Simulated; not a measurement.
## Molecular dynamics of ZnSiNH₅O (part 1 of 3)

The run: molecular dynamics of ZnSiNH₅O. Method and program: RKS r2SCAN-d3bj/def2-SVP.

The geometry comes from this level: PBE0-D4/def2-TZVP.

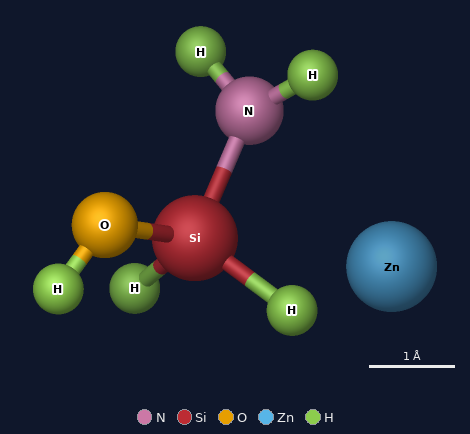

Figure 1. The starting structure (ball-and-stick view, seen at a tilt). Sticks mark near contacts. Bond lengths as drawn: H–N 1.01 Å, H–O 0.96 Å, H–Si 1.49 Å, N–Si 1.70 Å and O–Si 1.65 Å.

**Input file**
```yaml
crystal:
  periodic: [false, false, false]
  atoms:
    - {symbol: N, position_ang: [-0.619702, 1.015013, -0.195083]}
    - {symbol: Si, position_ang: [0.193935, -0.406219, 0.273864]}
    - {symbol: O, position_ang: [-0.326487, -0.947536, 1.743654]}
    - {symbol: Zn, position_ang: [1.272919, 0.749638, -3.185492]}
    - {symbol: H, position_ang: [-1.598533, 0.999956, -0.430903]}
    - {symbol: H, position_ang: [-0.347721, 1.907525, 0.182869]}
    - {symbol: H, position_ang: [1.641770, -0.074710, 0.328481]}
    - {symbol: H, position_ang: [-0.065260, -1.830143, 2.010623]}
    - {symbol: H, position_ang: [-0.062422, -1.459724, -0.744912]}
basis:
  gaussian: {orbitals: def2-SVP}
hamiltonian: {xc: {name: r2SCAN}, dispersion: d3bj}
md: {timestep: 0.5 fs, n_steps: 50, ensemble: nvt_langevin, temperature: 1000, initial_velocities: maxwell_boltzmann, friction: 0.01, seed: 450}
```

Launch command:
```bash
dft run in.yaml --threads 4 --pin off --events-out ev --progress --plain --max-ram 10444MiB
```

**What the program printed**
```
Warning: the engine holds no damping parameters fitted to this dispersion correction and functional, so the run takes those fitted to r2scan beside the three-body term, which d3bj leaves out (hamiltonian.dispersion, under Limitations)
Functional definition: r2SCAN
  name "r2SCAN"
  cite "Furness, Kaplan, Ning, Perdew & Sun, J. Phys. Chem. Lett. 11, 8208 (2020) doi:10.1021/acs.jpclett.0c02405"
  cite "Furness, Kaplan, Ning, Perdew & Sun, J. Phys. Chem. Lett. 11, 9248 (2020) doi:10.1021/acs.jpclett.0c03077"
  parent r2scan
  parameter k0 = 0.174
  parameter k1 = 0.065
  parameter a1 = 4.9479
  exchange = r2scan_x(k0 = k0, k1 = k1, a1 = a1)
  correlation = r2scan_c
1159 factors; their error is unknown
mean field evaluation 1: about -59892.3427 eV, gradient 7.2e1 eV
mean field evaluation 2: about -59863.6231 eV, gradient 1.3e2 eV
mean field evaluation 4: about -59901.9139 eV, gradient 3.6e0 eV
mean field evaluation 8: about -59901.9444 eV, gradient 1.5e-1 eV
mean field evaluation 16: about -59901.8742 eV, gradient 4.6e-5 eV
mean field -59901.87419404 eV, -2201.3532736825 hartree, gradient 4.6e-5 eV, S^2 0.000000; 0 other end points of the search recorded, 0 dependent functions left out
the calculation of the forces begins
reference -59901.87420835 eV, -2201.3532742082 hartree; 32, 32 occupied and 70, 70 virtual orbitals, 1159 factors
md step     0: t =     0.00 fs  T =   888.9 K  F+E_penalty+E_count = -59901.92953352 eV  E_kin = 1.034080 eV  (27 SCF iters)
these checks for a lower state are left out or cut short: starts, cluster_reference, orbital_swaps, neighbouring_geometries, increment
1159 factors; their error is unknown
mean field -59901.83812469 eV, -2201.3519481582 hartree, gradient 1.2e-5 eV, S^2 0.000000; 0 other end points of the search recorded, 0 dependent functions left out
the calculation of the forces begins
reference -59901.83813906 eV, -2201.3519486862 hartree; 32, 32 occupied and 70, 70 virtual orbitals, 1159 factors
md step     1: t =     0.50 fs  T =   836.7 K  F+E_penalty+E_count = -59901.89342353 eV  E_kin = 0.973354 eV  (29 SCF iters)
[... from here on the SCF iterations and repeated set-up lines of each step are left out, up to the last step ...]
md step     2: t =     1.00 fs  T =   745.6 K  F+E_penalty+E_count = -59901.79068002 eV  E_kin = 0.867373 eV  (30 SCF iters)
md step     3: t =     1.50 fs  T =   629.6 K  F+E_penalty+E_count = -59901.66440587 eV  E_kin = 0.732382 eV  (30 SCF iters)
md step     4: t =     2.00 fs  T =   501.4 K  F+E_penalty+E_count = -59901.55197670 eV  E_kin = 0.583310 eV  (30 SCF iters)
md step     5: t =     2.50 fs  T =   447.8 K  F+E_penalty+E_count = -59901.48629437 eV  E_kin = 0.520963 eV  (31 SCF iters)
md step     6: t =     3.00 fs  T =   459.4 K  F+E_penalty+E_count = -59901.48280525 eV  E_kin = 0.534435 eV  (30 SCF iters)
md step     7: t =     3.50 fs  T =   501.3 K  F+E_penalty+E_count = -59901.53248423 eV  E_kin = 0.583161 eV  (29 SCF iters)
md step     8: t =     4.00 fs  T =   554.8 K  F+E_penalty+E_count = -59901.61312201 eV  E_kin = 0.645388 eV  (29 SCF iters)
md step     9: t =     4.50 fs  T =   553.2 K  F+E_penalty+E_count = -59901.69192914 eV  E_kin = 0.643588 eV  (30 SCF iters)
md step    10: t =     5.00 fs  T =   590.3 K  F+E_penalty+E_count = -59901.73305635 eV  E_kin = 0.686695 eV  (29 SCF iters)
md step    11: t =     5.50 fs  T =   554.8 K  F+E_penalty+E_count = -59901.70298127 eV  E_kin = 0.645418 eV  (29 SCF iters)
md step    12: t =     6.00 fs  T =   525.2 K  F+E_penalty+E_count = -59901.59677493 eV  E_kin = 0.611012 eV  (28 SCF iters)
md step    13: t =     6.50 fs  T =   468.5 K  F+E_penalty+E_count = -59901.46832842 eV  E_kin = 0.544972 eV  (28 SCF iters)
md step    14: t =     7.00 fs  T =   417.3 K  F+E_penalty+E_count = -59901.40431350 eV  E_kin = 0.485485 eV  (28 SCF iters)
md step    15: t =     7.50 fs  T =   493.6 K  F+E_penalty+E_count = -59901.43921137 eV  E_kin = 0.574241 eV  (28 SCF iters)
md step    16: t =     8.00 fs  T =   542.2 K  F+E_penalty+E_count = -59901.52538342 eV  E_kin = 0.630815 eV  (28 SCF iters)
md step    17: t =     8.50 fs  T =   643.0 K  F+E_penalty+E_count = -59901.59718325 eV  E_kin = 0.748080 eV  (30 SCF iters)
md step    18: t =     9.00 fs  T =   654.9 K  F+E_penalty+E_count = -59901.60636696 eV  E_kin = 0.761929 eV  (28 SCF iters)
md step    19: t =     9.50 fs  T =   583.0 K  F+E_penalty+E_count = -59901.54994756 eV  E_kin = 0.678181 eV  (30 SCF iters)
md step    20: t =    10.00 fs  T =   531.3 K  F+E_penalty+E_count = -59901.45822074 eV  E_kin = 0.618071 eV  (30 SCF iters)
md step    21: t =    10.50 fs  T =   446.1 K  F+E_penalty+E_count = -59901.36168170 eV  E_kin = 0.519005 eV  (31 SCF iters)
md step    22: t =    11.00 fs  T =   371.9 K  F+E_penalty+E_count = -59901.28614357 eV  E_kin = 0.432675 eV  (31 SCF iters)
md step    23: t =    11.50 fs  T =   325.6 K  F+E_penalty+E_count = -59901.25262329 eV  E_kin = 0.378835 eV  (30 SCF iters)
md step    24: t =    12.00 fs  T =   336.2 K  F+E_penalty+E_count = -59901.27522065 eV  E_kin = 0.391116 eV  (31 SCF iters)
md step    25: t =    12.50 fs  T =   396.0 K  F+E_penalty+E_count = -59901.34925631 eV  E_kin = 0.460721 eV  (30 SCF iters)
md step    26: t =    13.00 fs  T =   499.9 K  F+E_penalty+E_count = -59901.46176622 eV  E_kin = 0.581545 eV  (30 SCF iters)
md step    27: t =    13.50 fs  T =   624.4 K  F+E_penalty+E_count = -59901.58088459 eV  E_kin = 0.726381 eV  (29 SCF iters)
md step    28: t =    14.00 fs  T =   683.3 K  F+E_penalty+E_count = -59901.65771908 eV  E_kin = 0.794896 eV  (29 SCF iters)
md step    29: t =    14.50 fs  T =   725.1 K  F+E_penalty+E_count = -59901.64773674 eV  E_kin = 0.843585 eV  (29 SCF iters)
md step    30: t =    15.00 fs  T =   683.7 K  F+E_penalty+E_count = -59901.54332083 eV  E_kin = 0.795320 eV  (29 SCF iters)
md step    31: t =    15.50 fs  T =   584.2 K  F+E_penalty+E_count = -59901.42461385 eV  E_kin = 0.679568 eV  (28 SCF iters)
md step    32: t =    16.00 fs  T =   564.2 K  F+E_penalty+E_count = -59901.38443019 eV  E_kin = 0.656298 eV  (28 SCF iters)
md step    33: t =    16.50 fs  T =   604.6 K  F+E_penalty+E_count = -59901.43684451 eV  E_kin = 0.703308 eV  (28 SCF iters)
md step    34: t =    17.00 fs  T =   695.4 K  F+E_penalty+E_count = -59901.53834322 eV  E_kin = 0.808953 eV  (29 SCF iters)
md step    35: t =    17.50 fs  T =   780.9 K  F+E_penalty+E_count = -59901.61230395 eV  E_kin = 0.908479 eV  (29 SCF iters)
md step    36: t =    18.00 fs  T =   760.6 K  F+E_penalty+E_count = -59901.62495563 eV  E_kin = 0.884818 eV  (30 SCF iters)
md step    37: t =    18.50 fs  T =   675.6 K  F+E_penalty+E_count = -59901.58255562 eV  E_kin = 0.785952 eV  (29 SCF iters)
md step    38: t =    19.00 fs  T =   619.0 K  F+E_penalty+E_count = -59901.50826945 eV  E_kin = 0.720097 eV  (29 SCF iters)
md step    39: t =    19.50 fs  T =   565.5 K  F+E_penalty+E_count = -59901.43730353 eV  E_kin = 0.657877 eV  (30 SCF iters)
md step    40: t =    20.00 fs  T =   529.9 K  F+E_penalty+E_count = -59901.38850567 eV  E_kin = 0.616403 eV  (31 SCF iters)
md step    41: t =    20.50 fs  T =   516.7 K  F+E_penalty+E_count = -59901.37185829 eV  E_kin = 0.601048 eV  (30 SCF iters)
md step    42: t =    21.00 fs  T =   510.8 K  F+E_penalty+E_count = -59901.40081239 eV  E_kin = 0.594248 eV  (30 SCF iters)
md step    43: t =    21.50 fs  T =   527.4 K  F+E_penalty+E_count = -59901.46692228 eV  E_kin = 0.613519 eV  (30 SCF iters)
md step    44: t =    22.00 fs  T =   589.0 K  F+E_penalty+E_count = -59901.55240837 eV  E_kin = 0.685207 eV  (29 SCF iters)
md step    45: t =    22.50 fs  T =   706.2 K  F+E_penalty+E_count = -59901.63632603 eV  E_kin = 0.821498 eV  (29 SCF iters)
md step    46: t =    23.00 fs  T =   699.5 K  F+E_penalty+E_count = -59901.68514318 eV  E_kin = 0.813755 eV  (29 SCF iters)
md step    47: t =    23.50 fs  T =   635.8 K  F+E_penalty+E_count = -59901.66792993 eV  E_kin = 0.739637 eV  (30 SCF iters)
md step    48: t =    24.00 fs  T =   594.9 K  F+E_penalty+E_count = -59901.58782398 eV  E_kin = 0.692015 eV  (29 SCF iters)
md step    49: t =    24.50 fs  T =   521.4 K  F+E_penalty+E_count = -59901.49016372 eV  E_kin = 0.606511 eV  (29 SCF iters)
these checks for a lower state are left out or cut short: starts, cluster_reference, orbital_swaps, neighbouring_geometries, increment
1159 factors; their error is unknown
mean field -59901.37076057 eV, -2201.3347728437 hartree, gradient 1.5e-5 eV, S^2 0.000000; 0 other end points of the search recorded, 0 dependent functions left out
the calculation of the forces begins
reference -59901.37077460 eV, -2201.3347733590 hartree; 32, 32 occupied and 70, 70 virtual orbitals, 1159 factors
1159 factors; their error is unknown
mean field evaluation 416: about -59901.4415 eV, gradient 5.8e-2 eV
mean field -59901.37076057 eV, -2201.3347728437 hartree, gradient 1.5e-5 eV, S^2 0.000000; 1 other end points of the search recorded, 0 dependent functions left out
the calculation of the forces begins
reference -59901.37077460 eV, -2201.3347733590 hartree; 32, 32 occupied and 70, 70 virtual orbitals, 1159 factors
md step    50: t =    25.00 fs  T =   469.5 K  F+E_penalty+E_count = -59901.42689634 eV  E_kin = 0.546243 eV  (28 SCF iters)
```

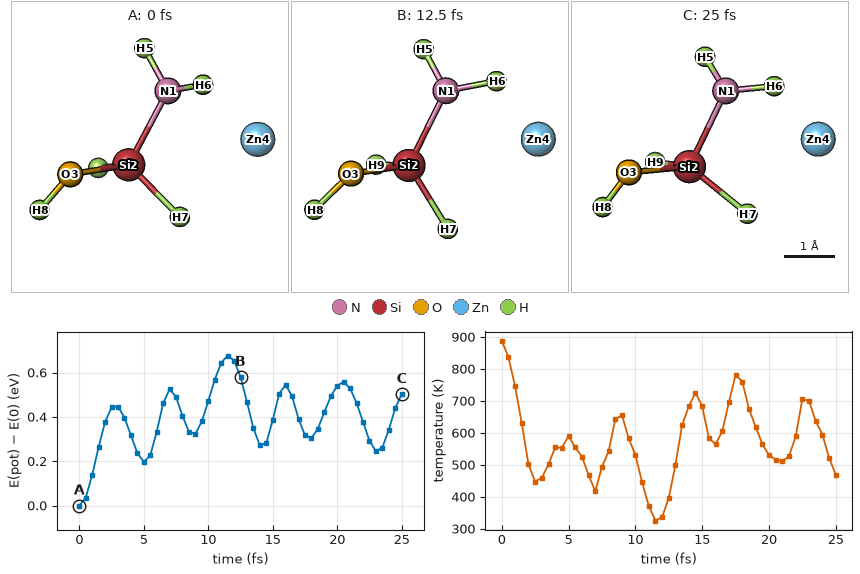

Figure 2. Frames of the molecular dynamics (ball-and-stick, seen at a tilt) above the curves, on which the letters mark them. The trajectory kept here has 51 frames over 25 fs. The temperature starts at 889 K, ranges from 326 to 889 K and averages 606 K over the second half. The potential energy ends 0.503 eV above its first value. After an unweighted best fit of the last frame on the first, the root-mean-square displacement is 0.22 Å, and H6 has moved furthest (0.43 Å).

```
Total energy: -59901.42691036 eV, -2201.3368363102 hartree
Atom 0 at    -0.742515     1.048660    -0.214637 Å, force     0.477956    -0.852816     0.946842 eV/Å
Atom 1 at     0.210918    -0.286218     0.302444 Å, force    -0.592535     1.419888     1.527569 eV/Å
Atom 2 at    -0.430017    -0.728886     1.825927 Å, force    -0.984894     4.745554    -2.718473 eV/Å
Atom 3 at     1.329125     0.705109    -3.184981 Å, force    -0.030145    -0.009585     0.062531 eV/Å
Atom 4 at    -1.495681     0.747306    -0.777865 Å, force    -1.268349     0.010262    -0.822575 eV/Å
Atom 5 at    -0.324107     1.875028    -0.557957 Å, force     0.477614     1.079480    -0.421707 eV/Å
Atom 6 at     1.621679     0.258601     0.232020 Å, force    -0.156292    -0.543239     0.288300 eV/Å
Atom 7 at    -0.093104    -1.491765     2.131755 Å, force     1.886971    -4.608204     2.000886 eV/Å
Atom 8 at    -0.110629    -1.372321    -0.565673 Å, force     0.189674    -1.241340    -0.863374 eV/Å
Dipole moment:     0.147971    -0.143917    -0.233686 e Å
```

**Trajectory as extended XYZ (Å, eV, eV/Å), 48 of the 51 frames kept, from step=0 to step=50**
```
9
Properties=species:S:1:pos:R:3:forces:R:3 step=0 time_fs=0.0 energy=-59901.92953 temperature=888.9
N    -0.6197    1.0150   -0.1951    0.1319  -0.0239  -0.1954
Si    0.1939   -0.4062    0.2739    0.2755  -0.0724  -0.3338
O    -0.3265   -0.9475    1.7437   -0.2981   0.0531   0.4979
Zn    1.2729    0.7496   -3.1855   -0.0333  -0.0066   0.0671
H    -1.5985    1.0000   -0.4309   -0.3659   0.0150  -0.0878
H    -0.3477    1.9075    0.1829    0.0841   0.3410   0.1304
H     1.6418   -0.0747    0.3285    0.1402   0.0516  -0.0403
H    -0.0653   -1.8301    2.0106    0.0741  -0.2678   0.0954
H    -0.0624   -1.4597   -0.7449   -0.0084  -0.0901  -0.1335
9
Properties=species:S:1:pos:R:3:forces:R:3 step=1 time_fs=0.5 energy=-59901.89342 temperature=836.7
N    -0.6208    1.0131   -0.1955    0.0317   0.4513  -0.0919
Si    0.1924   -0.4044    0.2777    0.2546  -0.2574  -0.6025
O    -0.3284   -0.9421    1.7400    0.0697  -1.7049   1.3322
Zn    1.2742    0.7486   -3.1860   -0.0337  -0.0070   0.0677
H    -1.6018    0.9804   -0.4487   -0.0552   0.1107   0.0062
H    -0.3417    1.9258    0.1623   -0.1441  -0.1912  -0.0854
H     1.6373   -0.0972    0.3357    0.2851   0.1293  -0.0582
H    -0.0560   -1.8573    2.0290   -0.4137   1.4620  -0.4949
H    -0.0688   -1.4662   -0.7422    0.0058   0.0072  -0.0731
9
Properties=species:S:1:pos:R:3:forces:R:3 step=2 time_fs=1.0 energy=-59901.79068 temperature=745.6
N    -0.6224    1.0109   -0.1965   -0.0970   0.9496  -0.0214
Si    0.1907   -0.4028    0.2811    0.2165  -0.4288  -0.8520
O    -0.3299   -0.9368    1.7367    0.2703  -2.8622   1.9955
Zn    1.2755    0.7475   -3.1865   -0.0341  -0.0074   0.0681
H    -1.6064    0.9608   -0.4663    0.2913   0.2122   0.1152
H    -0.3363    1.9445    0.1427   -0.3763  -0.7538  -0.2823
H     1.6320   -0.1198    0.3432    0.4409   0.2045  -0.0776
H    -0.0482   -1.8790    2.0469   -0.7312   2.5912  -0.9258
H    -0.0759   -1.4721   -0.7398    0.0196   0.0947  -0.0198
9
Properties=species:S:1:pos:R:3:forces:R:3 step=3 time_fs=1.5 energy=-59901.66441 temperature=629.6
N    -0.6243    1.0091   -0.1977   -0.2525   1.3610  -0.0034
Si    0.1891   -0.4013    0.2844    0.1681  -0.5645  -1.0966
O    -0.3309   -0.9318    1.7340    0.3476  -3.5768   2.5082
Zn    1.2768    0.7465   -3.1872   -0.0346  -0.0077   0.0687
H    -1.6121    0.9408   -0.4833    0.6472   0.3212   0.2320
H    -0.3321    1.9623    0.1232   -0.5823  -1.2492  -0.4287
H     1.6268   -0.1416    0.3509    0.5937   0.2726  -0.0967
H    -0.0425   -1.8937    2.0620   -0.9203   3.2709  -1.2161
H    -0.0833   -1.4768   -0.7384    0.0330   0.1726   0.0327
9
Properties=species:S:1:pos:R:3:forces:R:3 step=4 time_fs=2.0 energy=-59901.55198 temperature=501.4
N    -0.6267    1.0076   -0.1993   -0.3755   1.6351  -0.0235
Si    0.1877   -0.3999    0.2872    0.1229  -0.6674  -1.3124
O    -0.3315   -0.9271    1.7320    0.3534  -3.9781   2.8727
Zn    1.2780    0.7455   -3.1882   -0.0349  -0.0081   0.0692
H    -1.6170    0.9221   -0.4997    0.9406   0.4275   0.3346
H    -0.3285    1.9769    0.1034   -0.7461  -1.6189  -0.5167
H     1.6228   -0.1619    0.3594    0.7167   0.3296  -0.1178
H    -0.0385   -1.9008    2.0730   -1.0236   3.6367  -1.3916
H    -0.0899   -1.4808   -0.7379    0.0464   0.2437   0.0853
9
Properties=species:S:1:pos:R:3:forces:R:3 step=5 time_fs=2.5 energy=-59901.48629 temperature=447.8
N    -0.6296    1.0067   -0.2014   -0.4831   1.7403  -0.0790
Si    0.1862   -0.3983    0.2893    0.1053  -0.7489  -1.4918
O    -0.3322   -0.9229    1.7305    0.3101  -4.1112   3.0918
Zn    1.2792    0.7445   -3.1894   -0.0352  -0.0084   0.0695
H    -1.6213    0.9055   -0.5151    1.1787   0.5257   0.4220
H    -0.3255    1.9865    0.0831   -0.8584  -1.8226  -0.5476
H     1.6214   -0.1800    0.3679    0.7771   0.3714  -0.1404
H    -0.0368   -1.8986    2.0799   -1.0566   3.7391  -1.4639
H    -0.0962   -1.4852   -0.7378    0.0621   0.3146   0.1395
```

Time and hardware: the run behind this (9 atoms in its input) took 47 s on 4 threads of Intel Xeon 6975P-C. The host was shared, and the program was a development build.
